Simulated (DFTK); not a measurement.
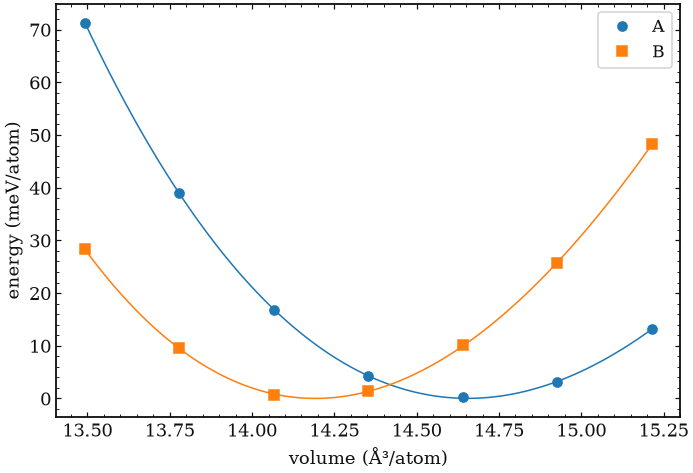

Plotted: energy against volume, with one curve for each functional, for MoP (space group P-6m2). The labels are replaced by letters. In alphabetical order the cases are: PBEsol; RPBE.

Method: plane-wave DFT, no spin polarisation; energies at scaled volumes of the given cell, shape and fractions fixed, counted from the fit's minimum, third-order Birch-Murnaghan fit (DFTK 0.8.2). All runs: no spin polarisation.

k mesh 6×6×5; occupations Fermi–Dirac; smearing width 0.05 eV; wave cutoff 952.4 eV.

> Which letter stands for which functional?

A: RPBE; B: PBEsol.

Note: the fit and the printed pressures don't fully agree, or the minimum lies near the end of the range; shape and atomic fractions are frozen while scaling, which makes layered, chain and framework solids too stiff.

Wall time of the runs with 2 atoms in the input: PBEsol equation of state, 3.6 min; RPBE equation of state, 3.7 min. They ran on one thread of Intel Xeon 6975P-C (Granite Rapids). This isn't a like-for-like benchmark. The hosts were shared with other jobs.
